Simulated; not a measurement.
# NO (doublet): one geometry, many settings

Aim: run NO (doublet) at one geometry under a spread of methods and options, and see what each costs and gives.

Computed with an electronic-structure code, Gaussian basis. Level: the settings change from run to run.

17 further runs of the same task are left out: 7 that didn't finish, 10 set aside as unsound or not needed.

### 1 The system

The geometry is a PBE0/def2-TZVP stationary point (not a proven minimum).

2 atoms, charge 0, spin multiplicity 2.

Atoms are counted from 1 here; the program's logs count them from 0.

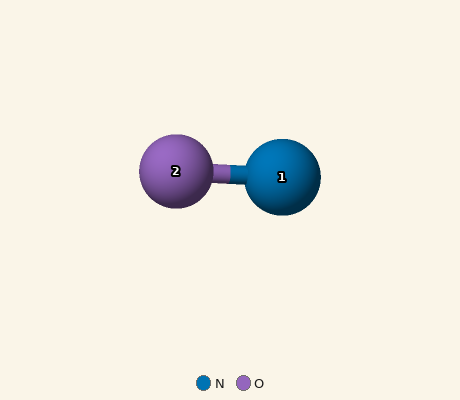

The structure; nitrogen blue, oxygen purple; atoms are numbered from 1 in the order of the file.

As a file:

```xyz
2
charge 0, multiplicity 2
N     0.00000    0.00000    0.00000
O     0.00000    0.00000    1.13977
```

### 2 BCCD(T)/STO-3G

Input file in.yaml:

```yaml
crystal:
  periodic: [false, false, false]
  atoms:
    - {symbol: N, position_ang: [0.000000, 0.000000, 0.000000]}
    - {symbol: O, position_ang: [0.000000, 0.000000, 1.139769]}
basis:
  gaussian: {orbitals: STO-3G}
magnetization: {spin_polarized: true, initial_magnetization: 1}
hamiltonian: {xc: {name: PBE}}
correlation: {method: bccd_t, electrons: all}
scf: {omitted_lower_state_checks: [cluster_reference]}
output: {forces: true}
```

The run is started by

```bash
> dft run in.yaml --threads 1 --pin off --events-out ev --progress --plain --max-ram 2393MiB
```

The log of the run:

```text
Functional definition: PBE
  name "PBE"
  cite "Perdew, Burke & Ernzerhof, Phys. Rev. Lett. 77, 3865 (1996) doi:10.1103/PhysRevLett.77.3865"
  parent pbe
  parameter kappa = 0.804
  parameter beta = 0.06672455060314922
  exchange = pbe_x(kappa = kappa, mu = beta*pi^2/3)
  correlation = pbe_c(beta = beta)
these checks for a lower state are left out or cut short: cluster_reference
136 factors; integrals over basis functions are off by at most 1.7e-5 eV
mean field evaluation 1: about -3481.9967 eV, gradient 1.3e1 eV
mean field evaluation 2: about -3481.9596 eV, gradient 1.3e1 eV
mean field evaluation 4: about -3482.7220 eV, gradient 3.5e0 eV
mean field evaluation 8: about -3482.7818 eV, gradient 1.5e-2 eV
mean field evaluation 16: about -3482.7943 eV, gradient 4.9e-1 eV
mean field -3482.78183271 eV, -127.9898716379 hartree, gradient 6.1e-7 eV, S^2 0.750300; 2 other end points of the search recorded, 0 dependent functions left out
reference -3469.98201525 eV, -127.5194870220 hartree; 8, 7 occupied and 2, 3 virtual orbitals, 136 factors
second order -3.37795478 eV of doubles, -0.11823916 eV of singles
cycle   1  -3.33011078 eV  change    1.5e-1 eV  update   8.2e-2
cycle   2  -3.46493282 eV  change   -1.3e-1 eV  update   3.5e-2
cycle   3  -3.50857178 eV  change   -4.4e-2 eV  update   1.1e-2
cycle   4  -3.51308417 eV  change   -4.5e-3 eV  update   3.4e-3
cycle   5  -3.51501781 eV  change   -1.9e-3 eV  update   1.6e-3
cycle   6  -3.51493965 eV  change    7.8e-5 eV  update   7.6e-4
cycle   7  -3.51523067 eV  change   -2.9e-4 eV  update   2.5e-4
cycle   8  -3.51519141 eV  change    3.9e-5 eV  update   1.3e-4
cycle   9  -3.51520520 eV  change   -1.4e-5 eV  update   4.9e-5
cycle  10  -3.51520925 eV  change   -4.0e-6 eV  update   1.4e-5
cycle  11  -3.51521261 eV  change   -3.4e-6 eV  update   5.0e-6
cycle  12  -3.51521088 eV  change    1.7e-6 eV  update   1.6e-6
perturbative correction -0.09446518 eV, -0.0034715312 hartree
the calculation of the forces begins
mean field evaluation 32: about -3482.7818 eV, gradient 6.1e-7 eV
Total energy: -3473.59169131 eV, -127.6521401705 hartree
Atom 0 at     0.000000     0.000000     0.000000 Å, force    -0.000000    -0.000000   -13.698796 eV/Å
Atom 1 at     0.000000     0.000000     1.139769 Å, force     0.000000     0.000000    13.698796 eV/Å
Dipole moment:    -0.000000    -0.000000     0.104278 e Å
Checks for a lower state left out: cluster_reference
```

Wall time 0.87 s (1 thread of Arm Neoverse V1, shared host).

From the report: ⟨S²⟩ of the determinant 0.750 (pure doublet: 0.75); correlation -3.6097 eV; largest double amplitude 0.16.

### 3 MRCISD+Q(1,5)/6-31G

Input file in.yaml:

```yaml
crystal:
  periodic: [false, false, false]
  atoms:
    - {symbol: N, position_ang: [0.000000, 0.000000, 0.000000]}
    - {symbol: O, position_ang: [0.000000, 0.000000, 1.139769]}
basis:
  gaussian: {orbitals: 6-31G}
magnetization: {spin_polarized: false, initial_magnetization: 1}
correlation: {method: fic_mrcisd_q, electrons: outside_noble_gas, active_space: {window: {electrons: 1, orbitals: 5}}}
scf: {lower_state_search: full}
```

The command is unchanged.

The log of the run:

```text
Functional definition: HF
  name "HF"
  cite "Fock, Z. Phys. 61, 126 (1930) doi:10.1007/BF01340294"
  parent pbe
  exchange = exact_x
  correlation = 0
212 factors; integrals over basis functions are off by at most 8.3e-5 eV
mean field evaluation 1: about -3514.2984 eV, gradient 1.4e1 eV
mean field evaluation 2: about -3514.3184 eV, gradient 1.4e1 eV
mean field evaluation 4: about -3514.8230 eV, gradient 3.7e0 eV
mean field evaluation 8: about -3514.8569 eV, gradient 2.4e-1 eV
mean field evaluation 16: about -3514.8582 eV, gradient 7.0e-1 eV
mean field evaluation 32: about -3465.8202 eV, gradient 6.0e1 eV
mean field evaluation 64: about -3514.8581 eV, gradient 2.3e-5 eV
mean field evaluation 96: about -3453.1870 eV, gradient 5.6e1 eV
mean field -3514.85810278 eV, -129.1686528208 hartree, gradient 2.7e-6 eV, S^2 0.750000; 7 other end points of the search recorded, 0 dependent functions left out
reference -3514.85810278 eV, -129.1686528208 hartree; 8, 7 occupied and 10, 11 virtual orbitals, 212 factors
state -3514.85810278 eV, -129.1686528208 hartree
contracted CI cycle   1: correlation 0.00000000 eV, 0.0000000000 hartree, residual 2.28e1 eV
contracted CI cycle   2: correlation -5.40711520 eV, -0.1987078183 hartree, residual 4.36e0 eV
contracted CI cycle   3: correlation -5.73217466 eV, -0.2106535334 hartree, residual 1.53e0 eV
contracted CI cycle   4: correlation -5.77142668 eV, -0.2120960184 hartree, residual 5.02e-1 eV
contracted CI cycle   5: correlation -5.77596284 eV, -0.2122627192 hartree, residual 1.59e-1 eV
contracted CI cycle   6: correlation -5.77636869 eV, -0.2122776339 hartree, residual 4.91e-2 eV
contracted CI cycle   7: correlation -5.77641394 eV, -0.2122792968 hartree, residual 1.59e-2 eV
contracted CI cycle   8: correlation -5.77641891 eV, -0.2122794794 hartree, residual 5.29e-3 eV
contracted CI cycle   9: correlation -5.77641946 eV, -0.2122794996 hartree, residual 1.85e-3 eV
contracted CI cycle  10: correlation -5.77641952 eV, -0.2122795021 hartree, residual 6.96e-4 eV
contracted CI cycle  11: correlation -5.77641953 eV, -0.2122795024 hartree, residual 2.39e-4 eV
state -3514.85810278 eV, -129.1686528208 hartree; corrected -3521.11371464 eV, -129.3985423166 hartree
WARN: 4 active orbitals are nearly empty or full. The corrections depend on them more than the energy does, and are more stable in an active space without them
Total energy: -3521.11371464 eV, -129.3985423166 hartree
```

Wall time 0.75 s (1 thread of Arm Neoverse V1, shared host).

From the report: 2 determinants; active occupations 1.00, 0.00, 0.00, 0.00, 0.00. The report marks this result as in doubt.

### 4 CCSD on ROHF/6-31G

Input file in.yaml:

```yaml
crystal:
  periodic: [false, false, false]
  atoms:
    - {symbol: N, position_ang: [0.000000, 0.000000, 0.000000]}
    - {symbol: O, position_ang: [0.000000, 0.000000, 1.139769]}
basis:
  gaussian: {orbitals: 6-31G}
magnetization: {spin_polarized: false, initial_magnetization: 1}
correlation: {method: ccsd, electrons: outside_noble_gas, diis_vectors: 2}
```

Same command.

The log of the run:

```text
Functional definition: HF
  name "HF"
  cite "Fock, Z. Phys. 61, 126 (1930) doi:10.1007/BF01340294"
  parent pbe
  exchange = exact_x
  correlation = 0
212 factors; integrals over basis functions are off by at most 8.3e-5 eV
mean field evaluation 1: about -3514.2984 eV, gradient 1.4e1 eV
mean field evaluation 2: about -3514.3184 eV, gradient 1.4e1 eV
mean field evaluation 4: about -3514.8230 eV, gradient 3.7e0 eV
mean field evaluation 8: about -3514.8569 eV, gradient 2.4e-1 eV
mean field evaluation 16: about -3514.5867 eV, gradient 1.0e1 eV
mean field evaluation 32: about -3514.8649 eV, gradient 2.0e-2 eV
mean field -3514.85810278 eV, -129.1686528208 hartree, gradient 2.7e-6 eV, S^2 0.750000; 2 other end points of the search recorded, 0 dependent functions left out
mean field evaluation 64: about -3514.8025 eV, gradient 6.1e0 eV
2 core orbitals not correlated: weight in the atoms' cores, before any rotation towards them, 1.000 or more for the frozen orbitals, at most 0.000 for the correlated occupied ones
reference -3514.85810278 eV, -129.1686528208 hartree; 6, 5 occupied and 10, 11 virtual orbitals, 212 factors
second order -6.23493686 eV of doubles, -0.06797619 eV of singles
cycle   1  -5.79480546 eV  change    5.1e-1 eV  update   9.6e-2
cycle   2  -6.09606007 eV  change   -3.0e-1 eV  update   3.0e-2
cycle   3  -6.17362665 eV  change   -7.8e-2 eV  update   1.5e-2
cycle   4  -6.17213097 eV  change    1.5e-3 eV  update   3.5e-3
cycle   5  -6.17499639 eV  change   -2.9e-3 eV  update   1.4e-3
cycle   6  -6.17339344 eV  change    1.6e-3 eV  update   6.3e-4
cycle   7  -6.17351882 eV  change   -1.3e-4 eV  update   3.6e-4
cycle   8  -6.17298975 eV  change    5.3e-4 eV  update   1.8e-4
cycle   9  -6.17320085 eV  change   -2.1e-4 eV  update   7.1e-5
cycle  10  -6.17311270 eV  change    8.8e-5 eV  update   3.4e-5
cycle  11  -6.17316814 eV  change   -5.5e-5 eV  update   1.4e-5
cycle  12  -6.17314967 eV  change    1.8e-5 eV  update   7.3e-6
cycle  13  -6.17315817 eV  change   -8.5e-6 eV  update   4.4e-6
Total energy: -3521.03126095 eV, -129.3955121993 hartree
```

Run time: 0.33 s. Hardware: 1 thread of Arm Neoverse V1, shared host.

From the report: correlation -6.1732 eV; T1 0.023; largest double amplitude 0.13.

### 5 CCSD/6-31G

in.yaml: that of step 4 with these lines changed.

```diff
@@ -8,2 +8,4 @@
 magnetization: {spin_polarized: false, initial_magnetization: 1}
-correlation: {method: ccsd, electrons: outside_noble_gas, diis_vectors: 2}
+hamiltonian: {xc: {name: PBE0}}
+correlation: {method: ccsd, electrons: valence}
+scf: {lower_state_search: off}
```

The command is unchanged.

The log of the run:

```text
Functional definition: PBE0
  name "PBE0"
  cite "Adamo & Barone, J. Chem. Phys. 110, 6158 (1999) doi:10.1063/1.478522"
  cite "Perdew, Burke & Ernzerhof, Phys. Rev. Lett. 77, 3865 (1996) doi:10.1103/PhysRevLett.77.3865"
  parent pbe
  parameter a = 0.25
  parameter kappa = 0.804
  parameter beta = 0.06672455060314922
  exchange = (1 - a)*pbe_x(kappa = kappa, mu = beta*pi^2/3) + a*exact_x
  correlation = pbe_c(beta = beta)
these checks for a lower state are left out or cut short: stability, starts, cluster_reference, orbital_swaps, neighbouring_geometries, increment
212 factors; integrals over basis functions are off by at most 8.3e-5 eV
mean field evaluation 1: about -3528.7086 eV, gradient 1.3e1 eV
mean field evaluation 2: about -3528.7088 eV, gradient 1.3e1 eV
mean field evaluation 4: about -3528.9088 eV, gradient 8.0e0 eV
mean field evaluation 8: about -3529.0339 eV, gradient 2.9e-2 eV
mean field evaluation 16: about -3529.0339 eV, gradient 1.1e-6 eV
mean field -3529.03391617 eV, -129.6896043540 hartree, gradient 1.1e-6 eV, S^2 0.750000; 0 other end points of the search recorded, 0 dependent functions left out
2 core orbitals not correlated: weight in the atoms' cores, before any rotation towards them, 1.000 or more for the frozen orbitals, at most 0.000 for the correlated occupied ones
reference -3514.67093694 eV, -129.1617746029 hartree; 6, 5 occupied and 10, 11 virtual orbitals, 212 factors
second order -6.57885088 eV of doubles, -0.22085525 eV of singles
cycle   1  -5.91975911 eV  change    8.7e-1 eV  update   9.9e-2
cycle   2  -6.24275286 eV  change   -3.2e-1 eV  update   3.2e-2
cycle   3  -6.30751839 eV  change   -6.5e-2 eV  update   1.1e-2
cycle   4  -6.30942162 eV  change   -1.9e-3 eV  update   3.5e-3
cycle   5  -6.31134388 eV  change   -1.9e-3 eV  update   1.6e-3
cycle   6  -6.31062991 eV  change    7.1e-4 eV  update   6.5e-4
cycle   7  -6.31122041 eV  change   -5.9e-4 eV  update   2.6e-4
cycle   8  -6.31117748 eV  change    4.3e-5 eV  update   8.9e-5
cycle   9  -6.31117406 eV  change    3.4e-6 eV  update   4.1e-5
cycle  10  -6.31119244 eV  change   -1.8e-5 eV  update   1.6e-5
cycle  11  -6.31118577 eV  change    6.7e-6 eV  update   4.2e-6
Total energy: -3520.98212271 eV, -129.3937064021 hartree
Checks for a lower state left out: stability, starts, cluster_reference, orbital_swaps, neighbouring_geometries, increment
```

Wall time 0.42 s (1 thread of Arm Neoverse V1, shared host).

From the report: correlation -6.3112 eV; T1 0.011; largest double amplitude 0.13. The orbitals are Kohn-Sham ones, so correlation energy and T1 don't compare with those on Hartree-Fock orbitals.

### 6 MRCISD+Q(1,4)/6-31G

in.yaml: that of step 5 with these lines changed.

```diff
@@ -8,4 +8,3 @@
 magnetization: {spin_polarized: false, initial_magnetization: 1}
-hamiltonian: {xc: {name: PBE0}}
-correlation: {method: ccsd, electrons: valence}
+correlation: {method: fic_mrcisd_q, electrons: outside_noble_gas, active_space: {window: {electrons: 1, orbitals: 4}}}
 scf: {lower_state_search: off}
```

Same command.

The log of the run:

```text
Functional definition: HF
  name "HF"
  cite "Fock, Z. Phys. 61, 126 (1930) doi:10.1007/BF01340294"
  parent pbe
  exchange = exact_x
  correlation = 0
these checks for a lower state are left out or cut short: stability, starts, cluster_reference, orbital_swaps, neighbouring_geometries, increment
212 factors; integrals over basis functions are off by at most 8.3e-5 eV
mean field evaluation 1: about -3514.2984 eV, gradient 1.4e1 eV
mean field evaluation 2: about -3514.3184 eV, gradient 1.4e1 eV
mean field evaluation 4: about -3514.8230 eV, gradient 3.7e0 eV
mean field evaluation 8: about -3514.8569 eV, gradient 2.4e-1 eV
mean field -3514.85810278 eV, -129.1686528208 hartree, gradient 2.7e-6 eV, S^2 0.750000; 0 other end points of the search recorded, 0 dependent functions left out
reference -3514.85810278 eV, -129.1686528208 hartree; 8, 7 occupied and 10, 11 virtual orbitals, 212 factors
state -3514.85810278 eV, -129.1686528208 hartree
contracted CI cycle   1: correlation 0.00000000 eV, 0.0000000000 hartree, residual 2.28e1 eV
contracted CI cycle   2: correlation -5.41151882 eV, -0.1988696486 hartree, residual 4.32e0 eV
contracted CI cycle   3: correlation -5.73273462 eV, -0.2106741115 hartree, residual 1.52e0 eV
contracted CI cycle   4: correlation -5.77137505 eV, -0.2120941209 hartree, residual 5.01e-1 eV
contracted CI cycle   5: correlation -5.77594174 eV, -0.2122619440 hartree, residual 1.62e-1 eV
contracted CI cycle   6: correlation -5.77636760 eV, -0.2122775941 hartree, residual 4.95e-2 eV
contracted CI cycle   7: correlation -5.77641328 eV, -0.2122792725 hartree, residual 1.67e-2 eV
contracted CI cycle   8: correlation -5.77641864 eV, -0.2122794696 hartree, residual 6.22e-3 eV
contracted CI cycle   9: correlation -5.77641943 eV, -0.2122794986 hartree, residual 2.17e-3 eV
contracted CI cycle  10: correlation -5.77641952 eV, -0.2122795020 hartree, residual 7.36e-4 eV
state -3514.85810278 eV, -129.1686528208 hartree; corrected -3521.11371542 eV, -129.3985423449 hartree
WARN: 3 active orbitals are nearly empty or full. The corrections depend on them more than the energy does, and are more stable in an active space without them
Total energy: -3521.11371542 eV, -129.3985423449 hartree
Checks for a lower state left out: stability, starts, cluster_reference, orbital_swaps, neighbouring_geometries, increment
```

Run time: 0.51 s. Hardware: 1 thread of Arm Neoverse V1, shared host.

From the report: 2 determinants; active occupations 1.00, 0.00, 0.00, 0.00. The report marks this result as in doubt.

### 7 NEVPT2(9,6)/cc-pVDZ

Input file in.yaml:

```yaml
crystal:
  periodic: [false, false, false]
  atoms:
    - {symbol: N, position_ang: [0.000000, 0.000000, 0.000000]}
    - {symbol: O, position_ang: [0.000000, 0.000000, 1.139769]}
basis:
  gaussian: {orbitals: cc-pVDZ}
magnetization: {spin_polarized: false, initial_magnetization: 1}
correlation: {method: sc_nevpt2, electrons: all, active_space: {window: {electrons: 9, orbitals: 6}, states: [{multiplicity: 2, weights: [0.5, 0.5, 1]}]}}
scf: {lower_state_search: off}
```

Launched as before.

The log of the run:

```text
Functional definition: HF
  name "HF"
  cite "Fock, Z. Phys. 61, 126 (1930) doi:10.1007/BF01340294"
  parent pbe
  exchange = exact_x
  correlation = 0
these checks for a lower state are left out or cut short: stability, starts, cluster_reference, orbital_swaps, neighbouring_geometries, increment
460 factors; integrals over basis functions are off by at most 1.7e-7 eV
mean field evaluation 1: about -3516.6628 eV, gradient 1.6e1 eV
mean field evaluation 2: about -3516.6665 eV, gradient 1.6e1 eV
mean field evaluation 4: about -3517.1701 eV, gradient 4.1e0 eV
mean field evaluation 8: about -3517.2076 eV, gradient 2.3e-1 eV
mean field -3517.20859237 eV, -129.2550317200 hartree, gradient 5.5e-6 eV, S^2 0.750000; 0 other end points of the search recorded, 0 dependent functions left out
reference -3517.20859237 eV, -129.2550317200 hartree; 8, 7 occupied and 20, 21 virtual orbitals, 460 factors
state -3518.87409988 eV, -129.3162379919 hartree
state -3518.84448200 eV, -129.3151495550 hartree
state -3511.16297712 eV, -129.0328594573 hartree
state -3518.87409988 eV, -129.3162379919 hartree; corrected -3525.66363255 eV, -129.5657487157 hartree
state -3518.84448200 eV, -129.3151495550 hartree; corrected -3525.66710658 eV, -129.5658763838 hartree
state -3511.16297712 eV, -129.0328594573 hartree; corrected -3517.56745511 eV, -129.2682196825 hartree
Total energy: -3521.61641234 eV, -129.4170161162 hartree
Checks for a lower state left out: stability, starts, cluster_reference, orbital_swaps, neighbouring_geometries, increment
```

Run time: 0.45 s. Hardware: 1 thread of Arm Neoverse V1, shared host.

From the report: 22 determinants; active occupations (of the averaged states) 2.00, 1.99, 1.80, 1.63, 0.93, 0.64.

(Continued in part 2 of 2.)
